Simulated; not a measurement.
# CH5NSSi: single points with varied inputs, part 2 of 2

Gaussian basis; the settings change from run to run. Earlier steps stand in the parts before.

## (7) PBE0-DH/pcseg-2

Set apart from the defaults: coordinates scaled by 0.92.

in.yaml

```yaml
crystal:
  periodic: [false, false, false]
  atoms:
    - {symbol: C, position_ang: [-0.368341, 0.890629, -0.544435]}
    - {symbol: N, position_ang: [0.723869, 0.207463, -0.193819]}
    - {symbol: Si, position_ang: [0.093096, -0.933599, 0.695470]}
    - {symbol: S, position_ang: [-1.551183, 0.094988, 0.387018]}
    - {symbol: H, position_ang: [-0.603815, 0.811592, -1.519769]}
    - {symbol: H, position_ang: [-0.336759, 1.861986, -0.283591]}
    - {symbol: H, position_ang: [1.472730, 0.249016, -0.734637]}
    - {symbol: H, position_ang: [0.121178, -2.208094, 0.188572]}
    - {symbol: H, position_ang: [0.530551, -1.016577, 1.989458]}
basis:
  gaussian: {orbitals: pcseg-2}
hamiltonian: {xc: {name: PBE0-DH}}
output: {forces: true}
```

Run with:

```console
$ dft run in.yaml --threads 2 --pin off --events-out ev --progress --plain --max-ram 4352MiB
```

What it wrote (excerpt; [...] marks lines left out):

```text
Functional definition: PBE0-DH
  name "PBE0-DH"
  cite "Brémond & Adamo, J. Chem. Phys. 135, 024106 (2011) doi:10.1063/1.3604569"
  cite "Perdew, Burke & Ernzerhof, Phys. Rev. Lett. 77, 3865 (1996) doi:10.1103/PhysRevLett.77.3865"
[...]
1186 factors; integrals over basis functions are off by at most 1.2e-3 eV
[...]
mean field -21308.05997693 eV, -783.0567610305 hartree, gradient 4.5e-6 eV, S^2 0.000000; 0 other end points of the search recorded, 0 dependent functions left out
12 core orbitals not correlated: weight in the atoms' cores, before any rotation towards them, 1.000 or more for the frozen orbitals, at most 0.000 for the correlated occupied ones
reference -21308.06000216 eV, -783.0567619574 hartree; 12, 12 occupied and 174, 174 virtual orbitals, 1186 factors
second order -21.62217850 eV of doubles, -0.00000000 eV of singles
[...]
Total energy: -21310.76277447 eV, -783.1560870079 hartree
Atom 0 at    -0.368341     0.890629    -0.544435 Å, force    -1.270241     1.293099    -0.598132 eV/Å
Atom 1 at     0.723869     0.207463    -0.193819 Å, force     3.288789     0.587026     0.508056 eV/Å
Atom 2 at     0.093096    -0.933599     0.695470 Å, force     0.042796    -3.189264     2.328759 eV/Å
Atom 3 at    -1.551183     0.094988     0.387018 Å, force    -6.186630     0.236578     1.541439 eV/Å
Atom 4 at    -0.603815     0.811592    -1.519769 Å, force    -0.836672    -0.082631    -3.629367 eV/Å
Atom 5 at    -0.336759     1.861986    -0.283591 Å, force     0.049755     3.671420     0.744527 eV/Å
Atom 6 at     1.472730     0.249016    -0.734637 Å, force     3.904537     0.348244    -2.551947 eV/Å
Atom 7 at     0.121178    -2.208094     0.188572 Å, force     0.117382    -2.573862    -0.969080 eV/Å
Atom 8 at     0.530551    -1.016577     1.989458 Å, force     0.890284    -0.290609     2.625745 eV/Å
Dipole moment:     0.370127     0.076337    -0.286988 e Å
```

Run time: 13 s. Hardware: 2 threads of Arm Neoverse V2, shared host; peak memory 0.61 GiB.

Largest force 6.380 eV/Å, dipole 2.28 D.

## (8) B3LYP5/pcseg-2

Set apart from the defaults: density fitting with def2-universal-jkfit, finite nuclei, relativity set to none.

in.yaml

```yaml
crystal:
  periodic: [false, false, false]
  atoms:
    - {symbol: C, position_ang: [-0.400370, 0.968075, -0.591777]}
    - {symbol: N, position_ang: [0.786814, 0.225503, -0.210672]}
    - {symbol: Si, position_ang: [0.101191, -1.014781, 0.755945]}
    - {symbol: S, position_ang: [-1.686068, 0.103248, 0.420672]}
    - {symbol: H, position_ang: [-0.656320, 0.882165, -1.651923]}
    - {symbol: H, position_ang: [-0.366042, 2.023898, -0.308251]}
    - {symbol: H, position_ang: [1.600793, 0.270670, -0.798518]}
    - {symbol: H, position_ang: [0.131715, -2.400102, 0.204969]}
    - {symbol: H, position_ang: [0.576686, -1.104975, 2.162455]}
basis:
  gaussian: {orbitals: pcseg-2, fitting: {mean_field: def2-universal-jkfit}, nuclear_model: gaussian}
hamiltonian: {xc: {name: B3LYP5}, pseudopotentials: {relativity: none}}
output: {forces: true}
```

Launched as before.

What it wrote (excerpt; [...] marks lines left out):

```text
Functional definition: B3LYP5
  name "B3LYP5"
  cite "Stephens, Devlin, Chabalowski & Frisch, J. Phys. Chem. 98, 11623 (1994) doi:10.1021/j100096a001"
  cite "Becke, Phys. Rev. A 38, 3098 (1988) doi:10.1103/PhysRevA.38.3098"
  cite "Lee, Yang & Parr, Phys. Rev. B 37, 785 (1988) doi:10.1103/PhysRevB.37.785"
  cite "Vosko, Wilk & Nusair, Can. J. Phys. 58, 1200 (1980) doi:10.1139/p80-159"
[...]
498 factors; integrals over basis functions are off by at most 1.2e0 eV
[...]
mean field -21320.21067188 eV, -783.5032908338 hartree, gradient 6.8e-5 eV, S^2 0.000000; 0 other end points of the search recorded, 0 dependent functions left out
[...]
reference -21320.21095716 eV, -783.5033013177 hartree; 24, 24 occupied and 174, 174 virtual orbitals, 498 factors
Total energy: -21320.21095716 eV, -783.5033013177 hartree
Atom 0 at    -0.400370     0.968075    -0.591777 Å, force    -0.056971     0.432526    -0.322839 eV/Å
Atom 1 at     0.786814     0.225503    -0.210672 Å, force     0.264892    -0.110276    -0.014297 eV/Å
Atom 2 at     0.101191    -1.014781     0.755945 Å, force     0.163470    -0.306910     0.198613 eV/Å
Atom 3 at    -1.686068     0.103248     0.420672 Å, force    -0.434077    -0.056596     0.164940 eV/Å
Atom 4 at    -0.656320     0.882165    -1.651923 Å, force     0.034847     0.031015     0.063325 eV/Å
Atom 5 at    -0.366042     2.023898    -0.308251 Å, force     0.003277    -0.065637    -0.045551 eV/Å
Atom 6 at     1.600793     0.270670    -0.798518 Å, force     0.032745     0.013447    -0.000084 eV/Å
Atom 7 at     0.131715    -2.400102     0.204969 Å, force     0.011249     0.069768     0.033943 eV/Å
Atom 8 at     0.576686    -1.104975     2.162455 Å, force    -0.019431    -0.007338    -0.078049 eV/Å
Dipole moment:     0.369064     0.020216    -0.251081 e Å
```

Run time: 2.5 s. Hardware: 2 threads of Arm Neoverse V2, shared host.

Largest force 0.543 eV/Å, dipole 2.15 D.

## (9) PBE-QIDH/aug-cc-pVTZ

This run has charge +1, multiplicity 2, finite nuclei, the search for lower states set to off.

Edit in.yaml of step 8 so:

```diff
@@ -13,4 +13,6 @@
 basis:
-  gaussian: {orbitals: pcseg-2, fitting: {mean_field: def2-universal-jkfit}, nuclear_model: gaussian}
-hamiltonian: {xc: {name: B3LYP5}, pseudopotentials: {relativity: none}}
-output: {forces: true}
+  gaussian: {orbitals: aug-cc-pVTZ, nuclear_model: gaussian}
+total_charge: 1
+magnetization: {spin_polarized: true, initial_magnetization: 1}
+hamiltonian: {xc: {name: PBE-QIDH}}
+scf: {lower_state_search: off}
```

The command is unchanged.

What it wrote (excerpt; [...] marks lines left out):

```text
Functional definition: PBE-QIDH
  name "PBE-QIDH"
  cite "Brémond, Sancho-García, Pérez-Jiménez & Adamo, J. Chem. Phys. 141, 031101 (2014) doi:10.1063/1.4890314"
  cite "Perdew, Burke & Ernzerhof, Phys. Rev. Lett. 77, 3865 (1996) doi:10.1103/PhysRevLett.77.3865"
[...]
1722 factors; integrals over basis functions are off by at most 1.2e-3 eV
[...]
mean field -21293.09578629 eV, -782.5068371673 hartree, gradient 5.5e-6 eV, S^2 0.760937; 0 other end points of the search recorded, 0 dependent functions left out
12 core orbitals not correlated: weight in the atoms' cores, before any rotation towards them, 1.000 or more for the frozen orbitals, at most 0.000 for the correlated occupied ones
reference -21293.09580043 eV, -782.5068376871 hartree; 12, 11 occupied and 283, 284 virtual orbitals, 1722 factors
second order -19.69011205 eV of doubles, -0.00000000 eV of singles
Total energy: -21299.65917111 eV, -782.7480371109 hartree
Checks for a lower state left out: stability, starts, cluster_reference, orbital_swaps, neighbouring_geometries, increment
```

Run time: 19 s. Hardware: 2 threads of Arm Neoverse V2, shared host; peak memory 1.3 GiB.

⟨S²⟩ 0.761.

## (10) B97M-V/def2-SVPD

This run has atoms shaken by 0.03 Å.

in.yaml

```yaml
crystal:
  periodic: [false, false, false]
  atoms:
    - {symbol: C, position_ang: [-0.432092, 0.965915, -0.629131]}
    - {symbol: N, position_ang: [0.749953, 0.240927, -0.187728]}
    - {symbol: Si, position_ang: [0.108246, -1.036243, 0.770132]}
    - {symbol: S, position_ang: [-1.665905, 0.089594, 0.421063]}
    - {symbol: H, position_ang: [-0.682267, 0.911218, -1.667591]}
    - {symbol: H, position_ang: [-0.329840, 2.047793, -0.329081]}
    - {symbol: H, position_ang: [1.585033, 0.225830, -0.742033]}
    - {symbol: H, position_ang: [0.070441, -2.417138, 0.168201]}
    - {symbol: H, position_ang: [0.598244, -1.073513, 2.124709]}
basis:
  gaussian: {orbitals: def2-SVPD}
hamiltonian: {xc: {name: B97M-V}}
```

Same command.

What it wrote (excerpt; [...] marks lines left out):

```text
Functional definition: B97M-V
  name "B97M-V"
  cite "Mardirossian & Head-Gordon, J. Chem. Phys. 142, 074111 (2015) doi:10.1063/1.4907719"
  cite "Becke, J. Chem. Phys. 107, 8554 (1997) doi:10.1063/1.475007"
  cite "Vydrov & Van Voorhis, J. Chem. Phys. 133, 244103 (2010) doi:10.1063/1.3521275"
  # Of w^i u^j: cxij and so on, Table III.
[...]
  gx(w, u) = cx00 + cx01*u + cx02*u^2 + (cx10 + cx11*u)*w
  gss(w, u) = css00 + css02*u^2 + css10*w + (css32*w^3 + css42*w^4)*u^2
  gos(w, u) = cos00 + cos01*u + cos03*u^3 + cos10*w + cos32*w^3*u^2
[...]
      + integral(e_c_pw_mod_opposite_spin*gos(b97_w_opposite, b97_u_opposite)) + vv10(b, c)
1162 factors; their error is unknown
[...]
mean field -21309.15724590 eV, -783.0970849212 hartree, gradient 7.2e-5 eV, S^2 0.000000; 0 other end points of the search recorded, 0 dependent functions left out
reference -21309.15732292 eV, -783.0970877517 hartree; 24, 24 occupied and 107, 107 virtual orbitals, 1162 factors
Total energy: -21309.15732292 eV, -783.0970877517 hartree
```

It took 8.5 s on 2 threads of Arm Neoverse V2, shared host.

## (11) The runs in one table

| level | charge | multiplicity | geometry | functions | energy (eV) | time |
| --- | --- | --- | --- | --- | --- | --- |
| RPBE/def2-TZVPD | 1 | 2 | shaken | 208 | -21312.169 | 7.5 s |
| rPW86-PBE/cc-pVDZ | 0 | 1 | relaxed | 89 | -21344.899 | 5.5 s |
| MP2/STO-3G | 0 | 3 | relaxed | 33 | -21028.205 | 0.8 s |
| SVWN5/cc-pVTZ-DK | 1 | 2 | shaken | 198 | -21270.635 | 6 s |
| B97/cc-pVTZ-DK | 0 | 1 | relaxed | 198 | -21367.702 | 9 s |
| PBE0-DH/pcseg-2 | 0 | 1 | scaled | 198 | -21310.763 | 13 s |
| B3LYP5/pcseg-2 | 0 | 1 | relaxed | 198 | -21320.211 | 2.5 s |
| PBE-QIDH/aug-cc-pVTZ | 1 | 2 | relaxed | 307 | -21299.659 | 19 s |
| B97M-V/def2-SVPD | 0 | 1 | shaken | 131 | -21309.157 | 8.5 s |

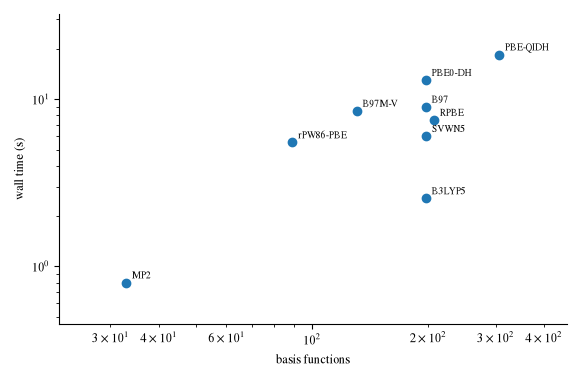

Wall time against the number of basis functions (shared host).

## (12) Summary of results

This closing draws on all 2 parts.

| quantity | value |
| --- | --- |
| runs | 9 |
| quickest | MP2/STO-3G, 0.8 s |
| slowest | PBE-QIDH/aug-cc-pVTZ, 19 s |
| spread of total energies, same state and geometry | 47.5 eV |
| dipole, same state and geometry | 2.15 to 2.20 D |

**Reading.** PBE-QIDH/aug-cc-pVTZ took 23 times as long as MP2/STO-3G. The jobs differ in tasks and options as well as level. The totals spread over 47 eV; they can't be compared across methods or bases. Some of these runs are scalar-relativistic and others not, which shifts the totals of all-electron atoms past neon by eV; core potentials, where a basis has them, take the core out of the total altogether. At the PBE0-D4/def2-TZVP geometry and in the same state, runs without warnings or point charges leave forces up to 0.64 eV/Å (B97/cc-pVTZ-DK), against 6.4 eV/Å where the atoms were moved.
